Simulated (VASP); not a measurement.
# MnV: magnetic orders, part 2 of 4

Aim: compare collinear orders of MnV. The start is a cell from a database of measured crystal structures.

VASP 6.6.1, plane waves and PAW; the level of theory is named at each step.

Still holding for the runs below: The magnetic state follows from one typed start and may not be the lowest. The k-mesh is coarse for a metal. A U on the itinerant d states of such a compound is hard to justify; it moves the bands at the Fermi level and favours large moments.

So far. Step 2 (Magnetic order, start order fm, signs ++): The largest moment at the end is 4.17 μB, and the moments of the cell sum to 6.68 μB.

## (3) Magnetic order, start order ferri 1, signs +-

This step: r2SCAN, DFT+U (Mn d 5 eV, V d 5 eV), spin-polarised, from moments of both signs; plane waves and PAW (Mn, V) (VASP 6.6.1).

Input file INCAR:

```
SYSTEM = MnV
PREC = Accurate
ENCUT = 350
EDIFF = 1E-06
NELM = 150
ISMEAR = 1
SIGMA = 0.1
LREAL = .FALSE.
ALGO = Normal
METAGGA = R2SCAN
LASPH = .TRUE.
NBANDS = 13
ISPIN = 2
MAGMOM = 4 -2
LDAU = .TRUE.
LDAUTYPE = 2
LDAUL = 2 2
LDAUU = 5 5
LDAUJ = 0 0
LDAUPRINT = 1
LMAXMIX = 4
LORBIT = 11
LWAVE = .FALSE.
LCHARG = .TRUE.
KPAR = 2
AMIX = 0.2
BMIX = 1E-04
AMIX_MAG = 0.8
BMIX_MAG = 1E-04
```

Input file POSCAR:

```
MnV
1.0
    2.9000000000      0.0000000000      0.0000000000
    0.0000000000      2.9000000000      0.0000000000
    0.0000000000      0.0000000000      2.9000000000
Mn V
1 1
Direct
    0.0000000000      0.0000000000      0.0000000000
    0.5000000000      0.5000000000      0.5000000000
```

Input file KPOINTS:

```
Automatic mesh
0
Gamma
6 6 6
0 0 0
```

PAW data sets: Mn and V (PBE family, release 64).

On the command line:

```
$ mpirun -np 2 vasp_std
```

Output:

```text
[banner, memory and clock lines left out]
running    2 mpi-ranks, on    1 nodes
 distrk:  each k-point on    1 cores,    2 groups
 distr:  one band on    1 cores,    1 groups

 POSCAR found type information on POSCAR MnV
 POSCAR found :  2 types and       2 ions
 [... a notice as in an earlier step ...]

 LDA part: xc-table for (None), standard interpolation
 POSCAR, INCAR and KPOINTS ok, starting setup
 FFT: planning ... GRIDC
 FFT: planning ... GRID_SOFT
 FFT: planning ... GRID
 WAVECAR not read
 entering main loop
       N       E                     dE             d eps       ncg     rms          rms(c)
DAV:   1     0.421910735467E+02    0.42191E+02   -0.39785E+03  1104   0.832E+02
DAV:   2    -0.216639501988E+02   -0.63855E+02   -0.57925E+02  1040   0.192E+02
DAV:   3    -0.236170354002E+02   -0.19531E+01   -0.19045E+01  1155   0.495E+01
DAV:   4    -0.236532012730E+02   -0.36166E-01   -0.36139E-01  1406   0.573E+00
DAV:   5    -0.236541172622E+02   -0.91599E-03   -0.91593E-03  1347   0.849E-01    0.165E+01
DAV:   6    -0.209754633795E+02    0.26787E+01   -0.52835E+00  1165   0.410E+01    0.947E+00
DAV:   7    -0.216439489679E+02   -0.66849E+00   -0.28100E+00  1509   0.223E+01    0.595E+00
DAV:   8    -0.221599567073E+02   -0.51601E+00   -0.58899E-01  1551   0.969E+00    0.394E+00
DAV:   9    -0.222555755377E+02   -0.95619E-01   -0.29835E-01  1465   0.717E+00    0.301E+00
DAV:  10    -0.222997246717E+02   -0.44149E-01   -0.46622E-02  1540   0.218E+00    0.192E+00
DAV:  11    -0.223240945724E+02   -0.24370E-01   -0.54969E-02  1496   0.255E+00    0.768E-01
DAV:  12    -0.223358958685E+02   -0.11801E-01   -0.14412E-02  1484   0.154E+00    0.184E-01
DAV:  13    -0.223370550301E+02   -0.11592E-02   -0.17622E-03  1475   0.410E-01    0.121E-01
DAV:  14    -0.223383926917E+02   -0.13377E-02   -0.15184E-03  1387   0.290E-01    0.101E-01
DAV:  15    -0.223387002819E+02   -0.30759E-03   -0.61752E-04  1307   0.376E-01    0.545E-02
DAV:  16    -0.223387892877E+02   -0.89006E-04   -0.43139E-04  1481   0.210E-01    0.237E-02
DAV:  17    -0.223387950433E+02   -0.57556E-05   -0.22673E-05  1402   0.524E-02    0.150E-02
DAV:  18    -0.223388003952E+02   -0.53519E-05   -0.99578E-06  1426   0.331E-02    0.873E-03
DAV:  19    -0.223388035472E+02   -0.31520E-05   -0.70961E-07   609   0.131E-02    0.483E-03
DAV:  20    -0.223388034561E+02    0.91089E-07   -0.36834E-07   575   0.631E-03
   1 F= -.22338803E+02 E0= -.22338715E+02  d E =-.264016E-03  mag=     0.0991
```

The job ended after 36 s (2 MPI ranks of Intel Xeon Platinum 8259CL at 2.50GHz (Skylake/Cascade Lake), shared host; peak memory 0.24 GiB).

From OUTCAR (step 3):

```text
The static configuration has the point symmetry O_h .

 Found     20 irreducible k-points:

   NELECT =      12.0000    total number of electrons

atom =   1  type =  1  l = 2

 onsite density matrix

spin component  1

  0.9104  0.0000 -0.0000 -0.0000 -0.0000
  0.0000  0.9104 -0.0000  0.0000 -0.0000
 -0.0000 -0.0000  0.8901 -0.0000  0.0000
 -0.0000  0.0000 -0.0000  0.9104  0.0000
 -0.0000 -0.0000  0.0000  0.0000  0.8901

spin component  2

  0.1503 -0.0000  0.0000  0.0000  0.0000
 -0.0000  0.1503  0.0000  0.0000  0.0000
  0.0000  0.0000  0.0765  0.0000  0.0000
  0.0000  0.0000  0.0000  0.1503 -0.0000
  0.0000  0.0000  0.0000 -0.0000  0.0765

 occupancies and eigenvectors

  o =  0.0765  v =  0.0000  0.0000  0.0000  0.0000  0.0000  0.0000 -0.0000 -0.9999  0.0000 -0.0116      0.0000  0.0000  0.0000  0.0000  0.0000  0.0000  0.0000  0.0000  0.0000  0.0000
  o =  0.0765  v =  0.0000  0.0000  0.0000  0.0000  0.0000  0.0000  0.0000 -0.0116  0.0000  0.9999      0.0000  0.0000  0.0000  0.0000  0.0000  0.0000  0.0000  0.0000  0.0000  0.0000
  o =  0.1503  v =  0.0000  0.0000  0.0000  0.0000  0.0000  1.0000  0.0000  0.0000  0.0000  0.0000      0.0000  0.0000  0.0000  0.0000  0.0000  0.0000  0.0000  0.0000  0.0000  0.0000
  o =  0.1503  v =  0.0000  0.0000  0.0000  0.0000  0.0000  0.0000  0.2291 -0.0000 -0.9734 -0.0000      0.0000  0.0000  0.0000  0.0000  0.0000  0.0000  0.0000  0.0000  0.0000  0.0000
  o =  0.1503  v =  0.0000  0.0000  0.0000  0.0000  0.0000  0.0000  0.9734 -0.0000  0.2291 -0.0000      0.0000  0.0000  0.0000  0.0000  0.0000  0.0000  0.0000  0.0000  0.0000  0.0000
  o =  0.8901  v =  0.0000 -0.0000 -0.9999  0.0000 -0.0172  0.0000  0.0000  0.0000  0.0000  0.0000      0.0000  0.0000  0.0000  0.0000  0.0000  0.0000  0.0000  0.0000  0.0000  0.0000
  o =  0.8901  v =  0.0000 -0.0000  0.0172 -0.0000 -0.9999  0.0000  0.0000  0.0000  0.0000  0.0000      0.0000  0.0000  0.0000  0.0000  0.0000  0.0000  0.0000  0.0000  0.0000  0.0000
  o =  0.9104  v =  0.0000 -0.9908  0.0000  0.1356  0.0000  0.0000  0.0000  0.0000  0.0000  0.0000      0.0000  0.0000  0.0000  0.0000  0.0000  0.0000  0.0000  0.0000  0.0000  0.0000
  o =  0.9104  v =  0.0000  0.1356  0.0000  0.9908 -0.0000  0.0000  0.0000  0.0000  0.0000  0.0000      0.0000  0.0000  0.0000  0.0000  0.0000  0.0000  0.0000  0.0000  0.0000  0.0000
  o =  0.9104  v =  1.0000  0.0000  0.0000  0.0000  0.0000  0.0000  0.0000  0.0000  0.0000  0.0000      0.0000  0.0000  0.0000  0.0000  0.0000  0.0000  0.0000  0.0000  0.0000  0.0000

atom =   2  type =  2  l = 2

 onsite density matrix

spin component  1

  0.0600  0.0000 -0.0000 -0.0000 -0.0000
  0.0000  0.0600  0.0000  0.0000  0.0000
 -0.0000  0.0000  0.0289 -0.0000  0.0000
 -0.0000  0.0000 -0.0000  0.0600 -0.0000
 -0.0000  0.0000  0.0000 -0.0000  0.0289

spin component  2

  0.8614  0.0000  0.0000 -0.0000  0.0000
  0.0000  0.8614 -0.0000  0.0000 -0.0000
  0.0000 -0.0000  0.4541 -0.0000  0.0000
 -0.0000  0.0000 -0.0000  0.8614  0.0000
  0.0000 -0.0000  0.0000  0.0000  0.4541

 occupancies and eigenvectors

  o =  0.0289  v = -0.0000 -0.0000 -0.9995  0.0000  0.0321  0.0000  0.0000  0.0000  0.0000  0.0000      0.0000  0.0000  0.0000  0.0000  0.0000  0.0000  0.0000  0.0000  0.0000  0.0000
  o =  0.0289  v = -0.0000  0.0000 -0.0321 -0.0000 -0.9995  0.0000  0.0000  0.0000  0.0000  0.0000      0.0000  0.0000  0.0000  0.0000  0.0000  0.0000  0.0000  0.0000  0.0000  0.0000
  o =  0.0600  v =  0.9984 -0.0531 -0.0000  0.0182 -0.0000  0.0000  0.0000  0.0000  0.0000  0.0000      0.0000  0.0000  0.0000  0.0000  0.0000  0.0000  0.0000  0.0000  0.0000  0.0000
  o =  0.0600  v =  0.0558  0.9739 -0.0000 -0.2200  0.0000  0.0000  0.0000  0.0000  0.0000  0.0000      0.0000  0.0000  0.0000  0.0000  0.0000  0.0000  0.0000  0.0000  0.0000  0.0000
  o =  0.0600  v = -0.0061  0.2206 -0.0000  0.9753  0.0000  0.0000  0.0000  0.0000  0.0000  0.0000      0.0000  0.0000  0.0000  0.0000  0.0000  0.0000  0.0000  0.0000  0.0000  0.0000
  o =  0.4541  v =  0.0000  0.0000  0.0000  0.0000  0.0000  0.0000  0.0000  0.9734 -0.0000  0.2291      0.0000  0.0000  0.0000  0.0000  0.0000  0.0000  0.0000  0.0000  0.0000  0.0000
  o =  0.4541  v =  0.0000  0.0000  0.0000  0.0000  0.0000  0.0000  0.0000  0.2291  0.0000 -0.9734      0.0000  0.0000  0.0000  0.0000  0.0000  0.0000  0.0000  0.0000  0.0000  0.0000
  o =  0.8614  v =  0.0000  0.0000  0.0000  0.0000  0.0000  0.0000  0.2575  0.0000  0.9663  0.0000      0.0000  0.0000  0.0000  0.0000  0.0000  0.0000  0.0000  0.0000  0.0000  0.0000
  o =  0.8614  v =  0.0000  0.0000  0.0000  0.0000  0.0000  1.0000  0.0000  0.0000  0.0000  0.0000      0.0000  0.0000  0.0000  0.0000  0.0000  0.0000  0.0000  0.0000  0.0000  0.0000
  o =  0.8614  v =  0.0000  0.0000  0.0000  0.0000  0.0000  0.0000  0.9663 -0.0000 -0.2575 -0.0000      0.0000  0.0000  0.0000  0.0000  0.0000  0.0000  0.0000  0.0000  0.0000  0.0000

 E-fermi :   7.2365

 spin component 1
 k-point     1 :       0.0000    0.0000    0.0000
  band No.  band energies     occupation
    ...
      2       0.9664      1.00000
      3       0.9664      1.00000
      4       2.8685      1.00000
      5       2.8685      1.00000
      6       2.8685      1.00000
      7      11.2508      0.00000
      8      11.2511      0.00000
      9      14.6128      0.00000
     10      14.6129      0.00000
     11      14.6130      0.00000
    ...

 k-point     2 :       0.1667    0.0000    0.0000
  band No.  band energies     occupation
    ...
      2       1.0631      1.00000
      3       1.2738      1.00000
      4       2.7535      1.00000
      5       2.7535      1.00000
      6       2.8984      1.00000
      7      10.8932      0.00000
      8      11.1431      0.00000
      9      13.7008      0.00000
     10      13.7010      0.00000
     11      14.5574      0.00000
    ...

 k-point     3 :       0.3333    0.0000    0.0000
  band No.  band energies     occupation
    ...
      2       1.2670      1.00000
      3       2.5305      1.00000
      4       2.5305      1.00000
      5       2.6095      1.00000
      6       2.9592      1.00000
      7       8.8092     -0.00000
      8      10.9077      0.00000
      9      12.6363      0.00000
     10      12.6365      0.00000
     11      14.4450      0.00000
    ...

 k-point     4 :       0.5000    0.0000    0.0000
  band No.  band energies     occupation
    ...
      3       2.4214      1.00000
      4       2.4214      1.00000
      5       2.9892      1.00000
      6       4.7271      1.00000
      7       6.2250      1.00000
      8      10.7792      0.00000
      9      12.2451      0.00000
     10      12.2453      0.00000
     11      14.3880      0.00000
     12      15.4675      0.00000
    ...

  Total        9.2515043      9.2515043      9.2515043     -0.0000000      0.0000000     -0.0000000
  in kB      607.7555636    607.7555636    607.7555636     -0.0000000      0.0000000     -0.0000000
  external PRESSURE =     607.7555636 kB  Pullay stress =       0.0000000 kB

 POSITION                                       TOTAL-FORCE (eV/Angst)
 -----------------------------------------------------------------------------------
      0.00000      0.00000      0.00000         0.000000      0.000000      0.000000
      1.45000      1.45000      1.45000         0.000000      0.000000      0.000000
 -----------------------------------------------------------------------------------
    total drift:                                0.000000     -0.000000      0.000000

  FREE ENERGIE OF THE ION-ELECTRON SYSTEM (eV)
  ---------------------------------------------------
  free  energy   TOTEN  =       -22.3388034561 eV

  energy  without entropy=      -22.3385394397  energy(sigma->0) =      -22.33871545

 total charge
# of ion       s       p       d       tot
------------------------------------------
    1        0.467   0.388   5.089   5.944
    2        0.581   0.805   3.691   5.076
--------------------------------------------------
tot          1.048   1.193   8.780  11.021

 magnetization (x)
# of ion       s       p       d       tot
------------------------------------------
    1        0.074  -0.141   3.900   3.833
    2       -0.123  -0.285  -3.230  -3.638
--------------------------------------------------
tot         -0.049  -0.426   0.671   0.195

[... 8 parts as in an earlier step ...]

[... 9 further parts left out ...]
```

Numbers from this step:

| Property | Result |
| --- | --- |
| electronic cycles | 20 |
| free energy (TOTEN) | -22.34 eV |
| energy at zero smearing | -22.34 eV |
| Fermi energy | 7.237 eV |
| moment of the cell, from the last line of the log | 0.1 μB |

Spin moment in the PAW sphere by atom:

| atom | spin moment in the PAW sphere (μB) |
| --- | --- |
| Mn1 | 3.83 |
| V2 | -3.64 |

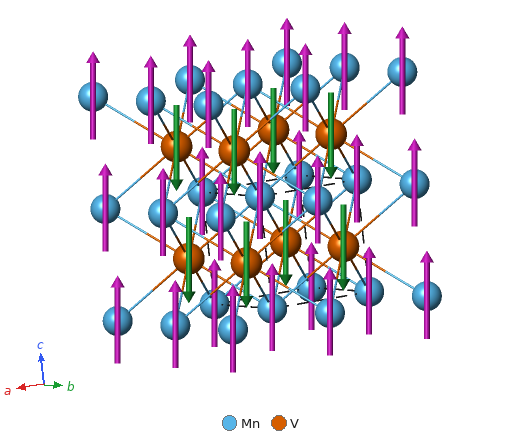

Spin moment in the PAW sphere as arrows, the longest 3.83 μB. Up and down stand for the sign. Arrows give size and sign along the axis of quantisation, drawn up and down the page. The two directions have two colours. 2×2×2 cells are drawn. Some periodic images of atoms are drawn too.

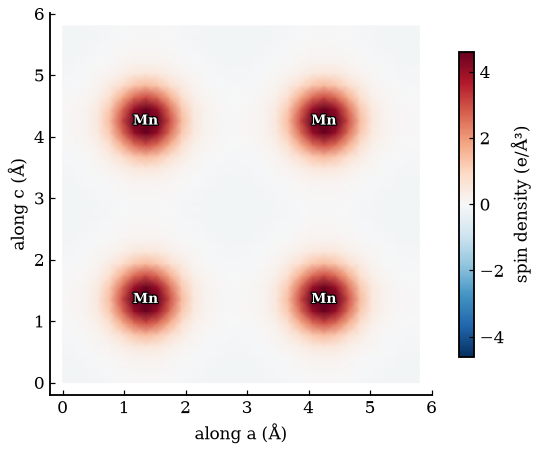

Spin density in the ac plane at fractional y = 0.000, with atoms of Mn within 0.2 Å of it. The map starts off the cell's origin, so that atoms lie inside it.

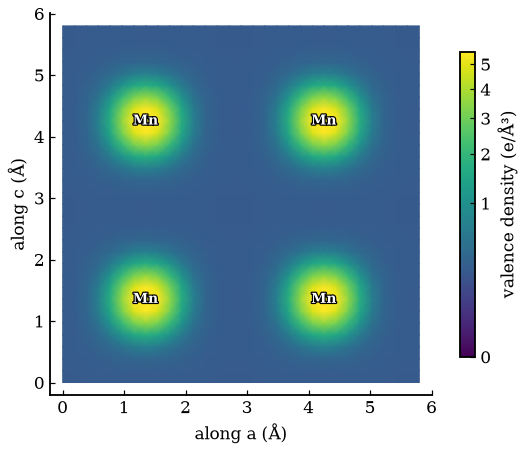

Valence density in the ac plane at fractional y = 0.000, with atoms of Mn within 0.2 Å of it. It is the smooth field of the valence electrons, not physical close to the nuclei. The map starts off the cell's origin, so that atoms lie inside it. The colour scale is stretched toward low values.

The largest moment at the end is 3.83 μB, and the moments of the cell sum to 0.10 μB.

(Part 2 of 4 ends here.)

[Lines on the potential files, build, host, timing and source positions are cut from VASP's logs without a mark.]

[Logs are printed without paths, hosts, clocks, repeated set-up lines and the standing remarks that a program may print on its own settings, such as how far it seeks lower states.]

[Hosts, paths, dates, database ids (printed as entryN), source tags and the programs' standing remarks are cut or masked in the printed files.]

[Runs that stopped without an error message from VASP are left out.]

[In band tables of VASP the shares of atoms and orbitals are scaled to a sum of 1 inside the atoms' spheres.]
